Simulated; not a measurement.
**AlIn₂Sb₃: geometry relaxation (part 1 of 2)**

System: AlIn₂Sb₃ (P3m1, 6 atoms in the cell).
Method: DFT PBE, scalar-relativistic, plane waves, PAW, no spin polarisation.

The structure was made by a generator, so it may or may not be a known phase. Figures and captions count atoms from 1; the log counts them from 0 in places.

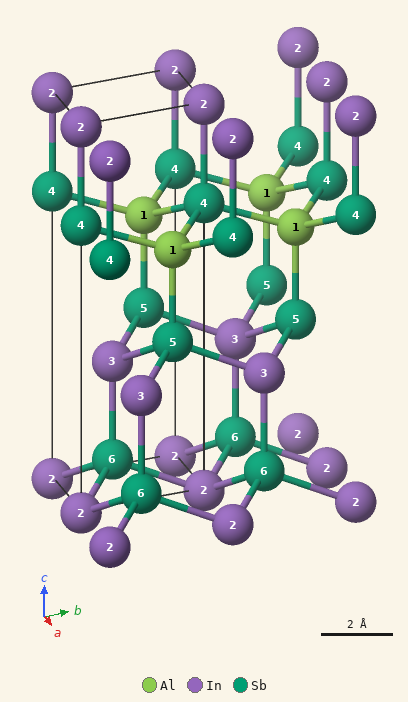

Fig. 1: The starting structure (ball-and-stick view of the cell of the calculation, repeated 2 × 2 × 1, seen slightly off an axis; atoms are numbered from 1 in the order of the input). An atom can appear more than once, as a periodic image.

Input file
```yaml
crystal:
  lattice:
    - [4.5916574392, 0.0, 0.0]
    - [-2.2958287196, 3.9764919878, 0.0]
    - [0.0, 0.0, 11.265425015]
  atoms:
    - { symbol: Al, position: [0.3333333333, 0.6666666667, 0.6670401214] }
    - { symbol: In, position: [0.0, 0.0, 0.994110805] }
    - { symbol: In, position: [0.6666666667, 0.3333333333, 0.3379006677] }
    - { symbol: Sb, position: [0.0, 0.0, 0.7388427119] }
    - { symbol: Sb, position: [0.3333333333, 0.6666666667, 0.4279653718] }
    - { symbol: Sb, position: [0.6666666667, 0.3333333333, 0.0841403221] }
basis:
  ecutwfc: 420
kpoints:
  mp_grid: { grid: [12, 12, 4] }
hamiltonian:
  xc: pbe
scf:
  occupations: { method: fermi_dirac, width: 0.15 }
output:
  forces: true
  stress: true
  eigenvalues: true
relax:
  adjacent_minimum: "off"
  f_tol: 0.001
  max_steps: 60
  cell: { stress_tol: 0.01 }
```

Machine: 1 thread of Arm Neoverse V2, 24 GiB of memory available, shared host.

Command:
```bash
dft run input.yaml --threads 1 --pin off --max-ram 2560MiB --backend cpu --events-out ev --progress --plain --runs-dir out
```

Log
```
band count auto-derived: 46 (N_el = 74.0; filled up to band 37; 45 by the electrons, moments and atoms)
Engine: dft, aarch64-unknown-linux-gnu
Pseudopotentials: kind: paw
Pseudopotential: Al, paw, valence charge 3, recommended cutoff 420 eV (normal), Al.paw
Pseudopotential: In, paw, valence charge 13, recommended cutoff 420 eV (normal), In.paw
Pseudopotential: Sb, paw, valence charge 15, recommended cutoff 420 eV (normal), Sb.paw
Functional definition: PBE
  parameter kappa = 0.804
  parameter beta = 0.06672455060314922
  exchange = pbe_x(kappa = kappa, mu = beta*pi^2/3)
  correlation = pbe_c(beta = beta)
Crystal: 6 atoms, lattice volume = 205.692 Å³
Basis set: ecut = 420 eV, 4075 PW (Γ), exchange–correlation on 64×64×160 points (8 copies of the dense FFT grid, shifted against one another)
Bands: 46, of which v1, the nominal top of the filled ones, is band 37 counted from 1 (36 counted from 0)
Symmetry: 6 space group operations
Space group: P3m1 (ITA 156), of the structure as read, at distance tolerance 5.9e-5 Å
k-points: 69 of 576 (time reversal used)
Non-local potential: Al, projectors of the file, l = 0: 2, l = 1: 2, l = 2: 1
Non-local potential: In, projectors of the file, l = 0: 2, l = 1: 2, l = 2: 2, l = 3: 2
Non-local potential: Sb, projectors of the file, l = 0: 2, l = 1: 2, l = 2: 2, l = 3: 2
PAW form: soft (Blöchl's): semilocal exchange-correlation on the pseudo side does not see the compensation charge
PAW one-centre angular grid: Al, 110 points (default); XC on 64 Gauss nodes
PAW one-centre angular grid: In, 590 points (default); XC on 64 Gauss nodes
PAW one-centre angular grid: Sb, 590 points (default); XC on 64 Gauss nodes
Initial density: superposition of atomic densities (neutral atoms: chi_scale 0, normalization atom), corrected by the library's trained network
Initial wavefunctions: pseudopotential atomic-orbital guess
Functional: x = pbe(κ = 0.804, μ = 0.2195149727645171), c = pbe(β = 0.06672455060314922)
SCF iter   1: F=—  HF=-31187.429865 eV  |F-HF|=—  |Δ(HF+E_count)|=         —  Δρ=1.95e-3  dr2=3.24e-2  ethr=1.77e-3  ⟨swp⟩=7.9  Hψ=13374  notcnv=0
preconditioner: auto → Resta (q_TF=auto, 2.301 Å⁻¹)  ε∞=3.0  [insulator: Δε(μ)=0.524 eV  Ē_g=12.190 eV  σ=0.150 eV  W_gap=0.70  n_scr=38 (ndim 8)  ℏωp=17.2 eV  f_vac=0.090  D(μ)=0.16/eV (n_scr^D=0)  ε∞_Penn≈3.0]
SCF iter   2: F=—  HF=-31187.419453 eV  |F-HF|=—  |Δ(HF+E_count)|=   1.04e-2  Δρ=1.09e-3  dr2=5.43e-3  ethr=4.37e-5  ⟨swp⟩=2.0  Hψ=4953  notcnv=0
SCF iter   3: F=—  HF=-31187.418922 eV  |F-HF|=—  |Δ(HF+E_count)|=   5.30e-4  Δρ=4.69e-4  dr2=1.17e-3  ethr=7.33e-6  ⟨swp⟩=2.0  Hψ=3691  notcnv=0
SCF iter   4: F=—  HF=-31187.419184 eV  |F-HF|=—  |Δ(HF+E_count)|=   2.62e-4  Δρ=1.66e-4  dr2=9.40e-5  ethr=1.58e-6  ⟨swp⟩=2.0  Hψ=4004  notcnv=0
SCF iter   5: F=—  HF=-31187.419308 eV  |F-HF|=—  |Δ(HF+E_count)|=   1.24e-4  Δρ=7.51e-5  dr2=2.89e-5  ethr=1.27e-7  ⟨swp⟩=2.0  Hψ=4794  notcnv=0
SCF iter   6: F=—  HF=-31187.419318 eV  |F-HF|=—  |Δ(HF+E_count)|=   9.73e-6  Δρ=2.03e-5  dr2=2.29e-6  ethr=3.90e-8  ⟨swp⟩=2.0  Hψ=4694  notcnv=0
SCF iter   7: F=—  HF=-31187.419321 eV  |F-HF|=—  |Δ(HF+E_count)|=   2.53e-6  Δρ=8.85e-6  dr2=7.17e-7  ethr=3.09e-9  ⟨swp⟩=2.7  Hψ=5045  notcnv=0
SCF iter   8: F=-31187.419321 eV  HF=-31187.419321 eV  |F-HF|=4.94e-8  |Δ(HF+E_count)|=   2.79e-7  Δρ=2.36e-6  dr2=1.50e-8  ethr=1.35e-10  ⟨swp⟩=6.0  Hψ=13972  notcnv=0
SCF 1 converged in 8 iterations: F = -31187.419321 eV  dr2 = 1.50e-8
  greatest PAW one-centre occupation: 0.995 electrons in one spin orbital (limit 2), on the Sb atom at site 4 (counted from 0), in its partial waves of l = 2
relax step   1: F+E_penalty+E_count = -31187.41932084 eV  Δ(F+E_penalty+E_count) = +0.000e0 eV  max|allowed force component| = 1.096e-2 eV/Å  Δτ_max = 0.0000 Å  P = +0.019 GPa  Ω = 205.692 Å³  (8 SCF iters, dr2 threshold 1.00e-7 eV, accepted)
Crystal: 6 atoms, lattice volume = 205.831 Å³
Initial density: handed on by an earlier stage of this run
Initial wavefunctions: those handed on with the density
iter 1 solved again at ethr=1.54e-7 eV; its pass at ethr=3.10e-3 eV (dr2=1.14e-4 eV) is discarded
SCF iter   1: F=—  HF=-31187.419224 eV  |F-HF|=—  |Δ(HF+E_count)|=         —  Δρ=1.93e-4  dr2=1.17e-4  ethr=1.54e-7  ⟨swp⟩=3.9  Hψ=15458  notcnv=0
preconditioner: auto → Resta (q_TF=auto, 2.301 Å⁻¹)  ε∞=3.0  [insulator: Δε(μ)=0.468 eV  Ē_g=12.150 eV  σ=0.150 eV  W_gap=0.65  n_scr=38 (ndim 8)  ℏωp=17.2 eV  f_vac=0.077  D(μ)=0.16/eV (n_scr^D=0)  ε∞_Penn≈3.0]
SCF iter   2: F=—  HF=-31187.419203 eV  |F-HF|=—  |Δ(HF+E_count)|=   2.17e-5  Δρ=1.08e-4  dr2=2.61e-5  ethr=1.54e-7  ⟨swp⟩=1.9  Hψ=3344  notcnv=0
SCF iter   3: F=—  HF=-31187.419165 eV  |F-HF|=—  |Δ(HF+E_count)|=   3.78e-5  Δρ=3.17e-5  dr2=6.78e-6  ethr=3.53e-8  ⟨swp⟩=2.0  Hψ=3684  notcnv=0
SCF iter   4: F=—  HF=-31187.419225 eV  |F-HF|=—  |Δ(HF+E_count)|=   6.01e-5  Δρ=8.11e-6  dr2=2.85e-7  ethr=9.16e-9  ⟨swp⟩=2.6  Hψ=5067  notcnv=0
SCF iter   5: F=—  HF=-31187.419225 eV  |F-HF|=—  |Δ(HF+E_count)|=   7.69e-8  Δρ=3.27e-6  dr2=3.60e-8  ethr=3.85e-10  ⟨swp⟩=2.1  Hψ=4237  notcnv=0
SCF iter   6: F=—  HF=-31187.419225 eV  |F-HF|=—  |Δ(HF+E_count)|=   3.58e-8  Δρ=1.05e-6  dr2=1.07e-8  ethr=1.01e-11  ⟨swp⟩=6.6  Hψ=12474  notcnv=0
SCF iter   7: F=-31187.419225 eV  HF=-31187.419225 eV  |F-HF|=4.73e-11  |Δ(HF+E_count)|=   2.08e-9  Δρ=3.79e-7  dr2=9.11e-10  ethr=1.01e-11  ⟨swp⟩=4.8  Hψ=9657  notcnv=0
SCF 2 converged in 7 iterations: F = -31187.419225 eV  dr2 = 9.11e-10
relax step   2: F+E_penalty+E_count = -31187.41922502 eV  Δ(F+E_penalty+E_count) = +9.582e-5 eV  max|allowed force component| = 1.885e-2 eV/Å  Δτ_max = 0.0049 Å  P = -0.017 GPa  Ω = 205.831 Å³  energy of the carried Pulay correction = -2.644e-5 eV  (7 SCF iters, dr2 threshold 7.51e-9 eV, rejected (line search))
Crystal: 6 atoms, lattice volume = 205.764 Å³
iter 1 solved again at ethr=6.43e-8 eV; its pass at ethr=3.10e-3 eV (dr2=4.76e-5 eV) is discarded
SCF iter   1: F=—  HF=-31187.419319 eV  |F-HF|=—  |Δ(HF+E_count)|=         —  Δρ=1.29e-4  dr2=4.95e-5  ethr=6.43e-8  ⟨swp⟩=3.9  Hψ=14952  notcnv=0
preconditioner: auto → Resta (q_TF=auto, 2.301 Å⁻¹)  ε∞=3.0  [insulator: Δε(μ)=0.474 eV  Ē_g=12.150 eV  σ=0.150 eV  W_gap=0.65  n_scr=38 (ndim 8)  ℏωp=17.2 eV  f_vac=0.078  D(μ)=0.16/eV (n_scr^D=0)  ε∞_Penn≈3.0]
SCF iter   2: F=—  HF=-31187.419277 eV  |F-HF|=—  |Δ(HF+E_count)|=   4.21e-5  Δρ=7.18e-5  dr2=1.13e-5  ethr=6.43e-8  ⟨swp⟩=1.9  Hψ=3352  notcnv=0
SCF iter   3: F=—  HF=-31187.419275 eV  |F-HF|=—  |Δ(HF+E_count)|=   2.25e-6  Δρ=1.99e-5  dr2=2.88e-6  ethr=1.53e-8  ⟨swp⟩=2.0  Hψ=3687  notcnv=0
SCF iter   4: F=—  HF=-31187.419337 eV  |F-HF|=—  |Δ(HF+E_count)|=   6.25e-5  Δρ=5.27e-6  dr2=1.24e-7  ethr=3.89e-9  ⟨swp⟩=2.6  Hψ=4956  notcnv=0
SCF iter   5: F=—  HF=-31187.419337 eV  |F-HF|=—  |Δ(HF+E_count)|=   2.77e-8  Δρ=2.11e-6  dr2=1.49e-8  ethr=1.67e-10  ⟨swp⟩=2.2  Hψ=4272  notcnv=0
SCF iter   6: F=—  HF=-31187.419337 eV  |F-HF|=—  |Δ(HF+E_count)|=   1.39e-8  Δρ=6.65e-7  dr2=4.18e-9  ethr=2.01e-11  ⟨swp⟩=2.0  Hψ=4534  notcnv=0
SCF iter   7: F=—  HF=-31187.419337 eV  |F-HF|=—  |Δ(HF+E_count)|=  8.51e-10  Δρ=2.45e-7  dr2=3.90e-10  ethr=5.65e-12  ⟨swp⟩=2.1  Hψ=4065  notcnv=0
SCF iter   8: F=—  HF=-31187.419337 eV  |F-HF|=—  |Δ(HF+E_count)|=  2.26e-10  Δρ=7.81e-8  dr2=1.54e-11  ethr=1.00e-12  ⟨swp⟩=2.0  Hψ=3738  notcnv=0
SCF iter   9: F=-31187.419337 eV  HF=-31187.419337 eV  |F-HF|=3.64e-12  |Δ(HF+E_count)|=  5.46e-11  Δρ=2.20e-8  dr2=1.24e-12  ethr=1.00e-12  ⟨swp⟩=6.0  Hψ=13375  notcnv=0
SCF 3 converged in 9 iterations: F = -31187.419337 eV  dr2 = 1.24e-12
relax step   3: F+E_penalty+E_count = -31187.41933703 eV  Δ(F+E_penalty+E_count) = -1.618e-5 eV  max|allowed force component| = 3.987e-4 eV/Å  Δτ_max = 0.0017 Å  P = +0.002 GPa  Ω = 205.764 Å³  energy of the carried Pulay correction = -1.372e-5 eV  (9 SCF iters, accepted)
Initial wavefunctions: pseudopotential atomic-orbital guess (no wavefunctions were taken with the density)
iter 1 solved again at ethr=5.29e-7 eV; its pass at ethr=3.10e-3 eV (dr2=3.91e-4 eV) is discarded
SCF iter   1: F=—  HF=-31187.419322 eV  |F-HF|=—  |Δ(HF+E_count)|=         —  Δρ=1.22e-6  dr2=2.91e-9  ethr=5.29e-7  ⟨swp⟩=3.1  Hψ=21448  notcnv=0
eigensolver tolerance schedule: the retry pair's looser diagonalisation over-reported the residual by 134343.38 of it (diagonalisation noise at an unbounded share of the residual, at the tolerance the schedule requests for it); recorded, not acted on — ethr = c·dr2/N_el stays at c = 1.0e-1
preconditioner: auto → Resta (q_TF=auto, 2.301 Å⁻¹)  ε∞=3.0  [insulator: Δε(μ)=0.478 eV  Ē_g=12.151 eV  σ=0.150 eV  W_gap=0.66  n_scr=38 (ndim 8)  ℏωp=17.2 eV  f_vac=0.077  D(μ)=0.16/eV (n_scr^D=0)  ε∞_Penn≈3.0]
SCF iter   2: F=—  HF=-31187.419350 eV  |F-HF|=—  |Δ(HF+E_count)|=   2.89e-5  Δρ=6.36e-7  dr2=1.34e-9  ethr=3.94e-12  ⟨swp⟩=4.0  Hψ=8844  notcnv=0
SCF iter   3: F=—  HF=-31187.419350 eV  |F-HF|=—  |Δ(HF+E_count)|=  2.00e-10  Δρ=4.03e-7  dr2=3.92e-10  ethr=1.81e-12  ⟨swp⟩=1.2  Hψ=3195  notcnv=0
SCF iter   4: F=—  HF=-31187.419350 eV  |F-HF|=—  |Δ(HF+E_count)|=  5.09e-11  Δρ=1.98e-7  dr2=8.56e-11  ethr=1.00e-12  ⟨swp⟩=1.2  Hψ=3193  notcnv=0
SCF iter   5: F=—  HF=-31187.419350 eV  |F-HF|=—  |Δ(HF+E_count)|=  7.28e-12  Δρ=5.36e-8  dr2=5.53e-12  ethr=1.00e-12  ⟨swp⟩=1.0  Hψ=3174  notcnv=0
SCF iter   6: F=-31187.419350 eV  HF=-31187.419350 eV  |F-HF|=3.64e-12  |Δ(HF+E_count)|=  3.64e-12  Δρ=2.12e-8  dr2=1.09e-12  ethr=1.00e-12  ⟨swp⟩=8.0  Hψ=14012  notcnv=0
SCF 4 converged in 6 iterations: F = -31187.419350 eV  dr2 = 1.09e-12
relax step   4: F+E_penalty+E_count = -31187.41935044 eV  Δ(F+E_penalty+E_count) = -1.342e-5 eV  max|allowed force component| = 3.992e-4 eV/Å  Δτ_max = 0.0000 Å  P = +0.002 GPa  Ω = 205.764 Å³  stress off target by 2.14e-3 GPa  SCF on the basis re-selected at this cell (its energy is not comparable with the rows above)  (6 SCF iters)
```

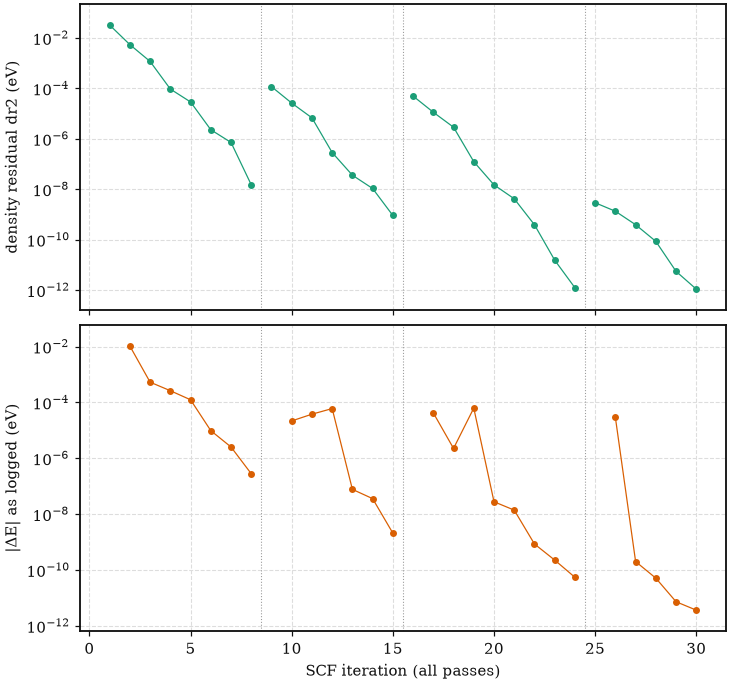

Fig. 2: Convergence of the self-consistent field: density residual dr2 and size of the energy change against the SCF iteration. The dotted lines part the SCF passes of the relaxation: geometry steps, rejected trials and re-solves on a re-selected basis. The passes take 8, 7, 9 and 6 iterations.
